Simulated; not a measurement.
# AlN (F-43m): La_Al, q = 0, part 2 of 2

How does the lattice of AlN (F-43m) respond to La_Al at charge 0, and which states lie at the filling edge? The model is a cell of 54 host atoms with 1 Al taken out and 1 La put in.

Plane-wave PAW DFT, r2SCAN; relaxation and single points of a defect supercell.

So far: The starting structure; Geometry, r2SCAN.

### Step 3. Levels and charges at this geometry

Level of this step: plane-wave PAW DFT, r2SCAN; single point of a neutral defect supercell on the structure relaxed with r2SCAN; PAW set soft_1.

The relaxed structure is kept and the sampling changed to a 2×2×2 shifted mesh. This run also reports how far each state near the gap is spread.

The sampling is now a 2×2×2 shifted mesh.

q0.point/input.yaml

```yaml
crystal:
  checkpoint: "../q0.relax.run"
  host: checkpoint
basis:
  ecutwfc: 500
  xc_grid: 2
hamiltonian:
  xc: r2scan
  pseudopotentials: { kind: paw, paw: { folder: soft_1 } }
kpoints:
  mp_grid: { grid: [2, 2, 2], shift: [0.5, 0.5, 0.5] }
scf:
  occupations: { method: fermi_dirac, width: 0.01 }
  max_iter: 100
output:
  forces: true
  eigenvalues: true
  charged_corrections:
    epsilon: 4.64
    static_epsilon: 8.51
    defect_position: [0.333333, 0.666667, 0.666667]
  eigenstates: { localisation: true }
  populations: true
  band_densities: [{ bands: [v1, v1] }, { bands: [c1, c1] }]
  write_density: true
  write_potential: true
  volumetric_format: npy
  elf: true
checkpoint:
  read: "../q0.relax.run"
  write: "../q0.point.run"
  compress: false
  write_wavefunctions: false
  write_every: 100000
```

Started as:

```console
> dft run input.yaml --threads 4 --pin off --max-ram 7536MiB --backend cpu --events-out ev --progress --plain --runs-dir out
```

Numbers of over 12 decimals in the logs are rounded to 6 here.

Log:

```text
[...]
crystal.checkpoint: the structure is that of <dir>, a `relax` run, at its step 6: its result, under r2scan at a charge of 0 e; 54 atoms read, 0 with a starting moment; crystal.structure_sha256 for this input is
La: projections on atomic orbitals take those of the free atom [Kr 4d10] 4f0 5s2 5p6 5d1 6s2, of charge +0.00 (hamiltonian.pseudopotentials.projection_atoms); the dataset's partial waves leave at most 1.9e-5 of an orbital's norm unspanned inside its sphere
[...]
Crystal: 54 atoms, lattice volume = 563.102 Å³
Basis set: ecut = 500 eV, 14331 PW (Γ), exchange–correlation on 144×144×144 points (8 copies of the dense FFT grid, shifted against one another)
Bands: 166, of which v1, the nominal top of the filled ones, is band 112 counted from 1 (111 counted from 0)
Symmetry: 1 space group operations
[...]
k-points: 4 of 8 (time reversal used)
[...]
Stability of the state it starts from, as read at its close in the unpolarized treatment: not read negative (Ritz values of 1 − χ₀K, real part plus size of imaginary part, from 1.0 to 1.8, by its mixing steps under no symmetry)
[...]
SCF iter   7: F=-30787.941414 eV  HF=-30787.941414 eV  |F-HF|=8.88e-9  |Δ(HF+E_count)|=   1.33e-8  Δρ=2.11e-6  dr2=2.08e-8  dr2_τ=3.06e-9  ethr=4.46e-11  ⟨swp⟩=12.2  Hψ=4158  notcnv=0
SCF 1 converged in 7 iterations: F = -30787.941414 eV  dr2 = 2.08e-8
[...]
SCF converged after 7 iterations
Free energy (F): -30787.941414 eV
[...]
Internal energy: -30787.941414 eV  (E = F + TS)
E sigma→0 (E₀):  -30787.941414 eV
Fermi energy:    9.901012 eV
[...]
--- Forces (eV/Å), atoms counted from 1 ---
  atom   1  Al     0.03584181     0.05062954     0.04738216
  atom   2  N     -0.04285365    -0.04586169    -0.04513555
  [... 2 atoms left out ...]
  atom   5  Al     0.04846829     0.02040970    -0.02369930
  [... 7 atoms left out ...]
  atom  13  Al     0.04405542    -0.02373256     0.02018502
  [... 3 atoms left out ...]
  atom  17  Al     0.07460418     0.05045982     0.04691075
  atom  18  N     -0.11988283    -0.06966850    -0.06840288
  [... 4 atoms left out ...]
  atom  23  Al     0.05400680     0.01040173     0.05060789
  [... 6 atoms left out ...]
  atom  30  N     -0.06259135    -0.12407043    -0.05712494
  atom  31  Al     0.04988069     0.04411893     0.01162839
  [... 2 atoms left out ...]
  atom  34  N     -0.07026159    -0.06577410    -0.12043501
  atom  35  La     0.22427873     0.23048616     0.21462325
  atom  36  N     -0.10843143    -0.10232304    -0.10686212
  [... 18 atoms left out ...]
  max |Σ_I F_I| component: 5.18e-2 eV/Å
--- Band table (eV) ---
[...]
[... further k-points left out ...]
--- Löwdin populations: 54 sites ---
  site symbol       q [e]
     0     Al      1.8897
     1      N      6.0430
  [... 2 atoms left out ...]
     4     Al      1.8861
  [... 7 atoms left out ...]
    12     Al      1.8860
  [... 3 atoms left out ...]
    16     Al      1.8859
    17      N      5.9049
  [... 4 atoms left out ...]
    22     Al      1.8855
  [... 6 atoms left out ...]
    29      N      5.9059
    30     Al      1.8855
  [... 2 atoms left out ...]
    33      N      5.9055
    34     La     10.5601
    35      N      5.9188
  [... 18 atoms left out ...]
  spilling = 0.007690 (of n_electrons = 224.000000)
--- Band densities, each state counted as filled ---
  window                                       electrons  max residual (eV)  cut levels
  bands: [v1, v1]                               2.000000             1.5e-9           0
  bands: [c1, c1]                               2.000000             3.1e-4           0
```

Run time: 19 s. Hardware: 4 threads of Intel Xeon Platinum 8559C (Emerald Rapids), shared host; peak memory 2.8 GiB; 74 s of CPU time.

Under r2SCAN at a 2×2×2 shifted mesh the largest force component on this structure is 0.23 eV/Å, so it isn't at rest in these settings.

From eigenstates.tsv, first k-point; energies on the run's zero. The participation number counts the atoms that a state is spread over, of 54; bands count from 0.

```
spin  band  energy (eV)  occupation  participation  largest share on  share
both   106        6.925        2.00            7.6               N18   0.20
both   107        7.088        2.00           33.8               N38   0.05
both   108        7.088        2.00           33.8               N38   0.05
both   109        7.854        2.00            4.1               N36   0.47
both   110        7.974        2.00            5.9               N34   0.29
both   111        7.980        2.00            5.8               N18   0.36
both   112       11.966        0.00           18.8              La35   0.20
both   113       12.336        0.00           43.1              La35   0.07
both   114       12.337        0.00           43.2              La35   0.07
both   115       12.377        0.00           48.4              La35   0.05
both   116       12.873        0.00           13.6              La35   0.24
```

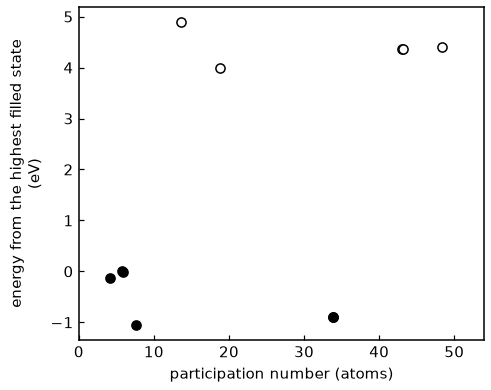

States next to the filling edge at the first k-point: energy against spread. Filled marks are occupied, open marks empty.

Under r2SCAN at the first k-point of a 2×2×2 shifted mesh, the highest filled state is spread over 6 of 54 atoms, and the lowest empty one, 3.99 eV above it, is spread over 19 of 54 atoms.

Löwdin populations of the atoms near the centre, and their excess over far atoms of the same element, which can also hold differences between inequivalent host sites (the log counts sites from 0):

```
atom  distance from the centre (Å)  electrons  excess
La35                          0.04     10.560       -
 N36                          2.21      5.919  -0.135
 N18                          2.22      5.905  -0.149
 N34                          2.23      5.905  -0.148
 N30                          2.24      5.906  -0.148
Al23                          3.14      1.885   0.002
Al31                          3.14      1.885   0.002
Al17                          3.15      1.886   0.002
```

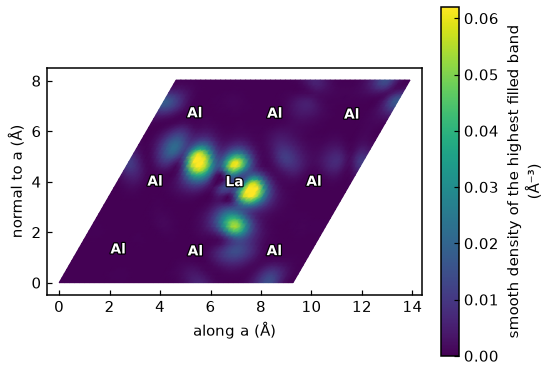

Smooth density of the highest filled band in the ac plane at fractional y = 0.667, through the centre, with atoms of Al and La within 0.45 Å of it.

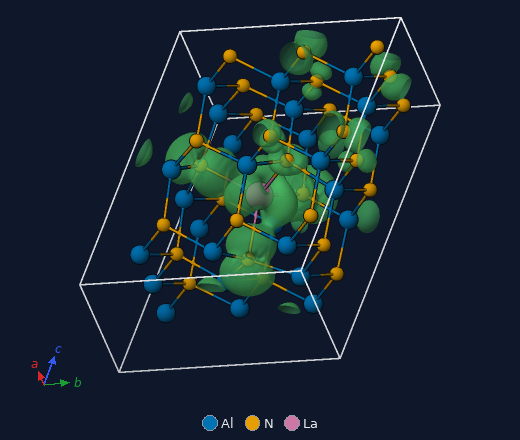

Surface of smooth density of the highest filled band = 0.019 Å⁻³, which holds about 70 % of the integral of its size.

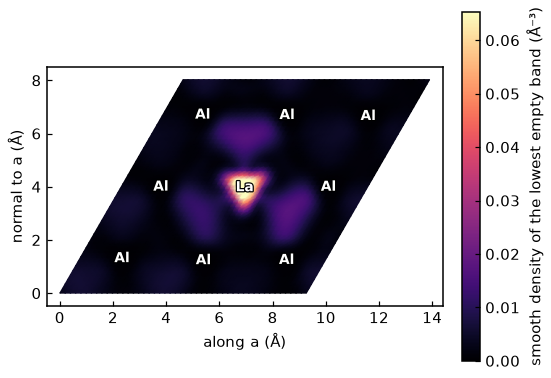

Smooth density of the lowest empty band in the ac plane at fractional y = 0.667, through the centre, with atoms of Al and La within 0.45 Å of it.

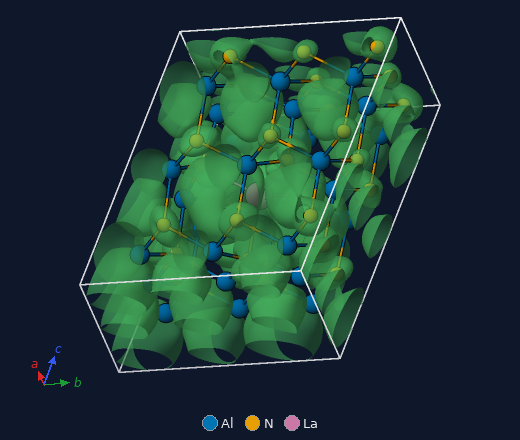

Surface of smooth density of the lowest empty band = 0.0035 Å⁻³, which holds about 70 % of the integral of its size.

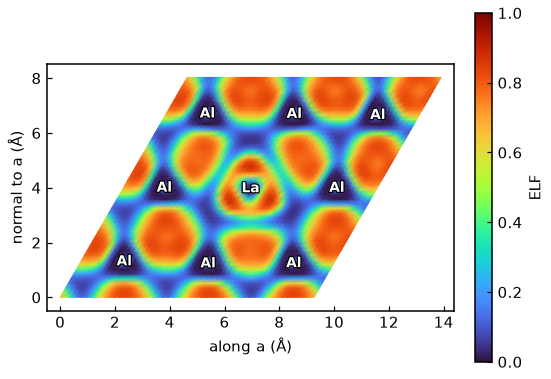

ELF in the ac plane at fractional y = 0.667, through the centre, with atoms of Al and La within 0.45 Å of it. It is the smooth field of the valence electrons, not physical close to the nuclei.

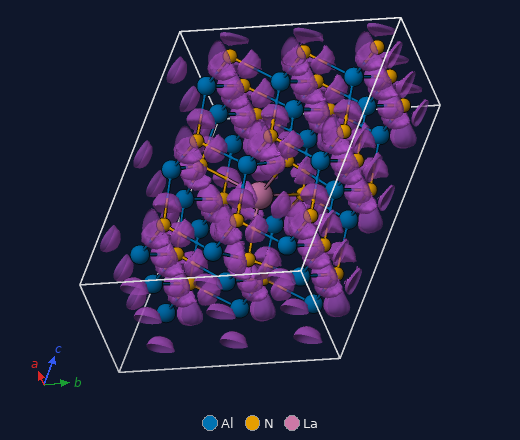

Surface of ELF = 0.83.

From the caveats of place-levels on the r2SCAN run of this state at a 2×2×2 shifted mesh, each cut to its opening words:

- charge 0: its alignment with the host at atomic sites is doubtful: the mean over the far sites moves by +0.3339 eV from their farther parts to their nearer, more than [...]

### Step 4. Summary of results

| Item | Value |
| --- | --- |
| charge | 0 |
| total moment | none, the run has no spin polarisation |
| energy gained in the first finished relaxation of this state as set up | 9.06 eV, from the randomly displaced start |
| largest displacement from the ideal sites | 0.34 Å |
| neighbours of La35 | N 2.22, N 2.22, N 2.22, N 2.25, Al 3.12, Al 3.12, Al 3.12, Al 3.15, Al 3.15, Al 3.15, Al 3.15, Al 3.15, Al 3.15, Al 3.18 Å |
| move of La35 off its site | 0.05 Å |
| highest filled state at the first k-point | spread over 6 of 54 atoms |
| lowest empty state at the first k-point | 3.99 eV above it, spread over 19 of 54 atoms |

What this shows: At charge 0 the cell relaxes by 9.06 eV from its start (a figure that depends in part on that start) in its first finished relaxation; after the last one (r2SCAN) atoms stand up to 0.34 Å from the ideal sites; at the first k-point the highest filled state is spread over 6 of 54 atoms and the lowest empty one lies 3.99 eV above it. place-levels (r2SCAN) holds charge 0 at 0 μB, and puts (+1/0) at 0.69 eV and (0/−1) at 4.45 eV (with band filling) above the valence top, with a gap of 3.92 eV. The energy fell by 9.065 eV from the randomly displaced start; against the sites as typed, N18 ends farthest off, by 0.34 Å, once the mean shift is taken out. Keep in mind: r2SCAN makes the gap too small and tends to spread out bound carriers; spin–orbit coupling, which can matter with heavy atoms, is left out; force components of up to 0.23 eV/Å remain in a run at the final settings.

[Logs are printed without paths, hosts, clocks, repeated set-up lines and the standing remarks that a program may print on its own settings, such as how far it seeks lower states.]

[Hosts, paths, dates, database ids (printed as entryN), source tags and the programs' standing remarks are cut or masked in the printed files.]

[A defect's name tells the site on which it was built; relaxed atoms can leave that site.]

[For some hosts the program warned that the k-mesh of the response run may be too coarse for force constants and the static dielectric constant; such warnings are not shown here.]
